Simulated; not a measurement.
# KBr: thermal expansion from first principles

KBr in the cubic space group Fm3̄m, with a = 6.706 Å. Computed with PBE phonons from the program in the quasi-harmonic approximation.

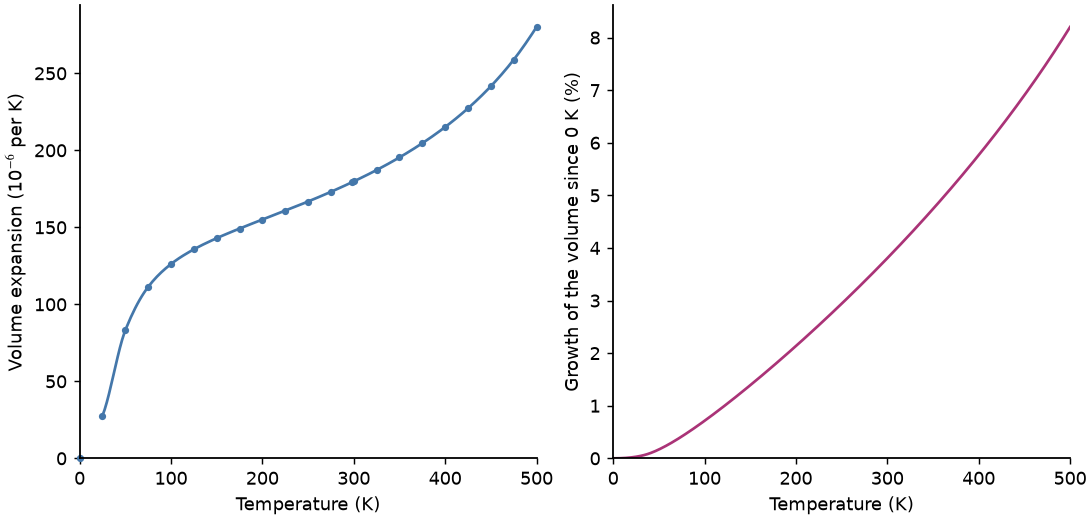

At 300 K the volume grows by 179.8 × 10⁻⁶ per kelvin, which is 59.9 × 10⁻⁶ for a length. From 0 to 500 K the volume grows by 8.20 % in all. These are quasi-harmonic values: phonons at several volumes, no other anharmonic effects.

The run (DFPT phonons and thermal expansion, PBE, KBr, 2 atoms, k-mesh 8×8×8, cutoff 487.2 eV, q-mesh 4×4×4) took 20 min on 4 threads of Arm Neoverse V1, shared host.
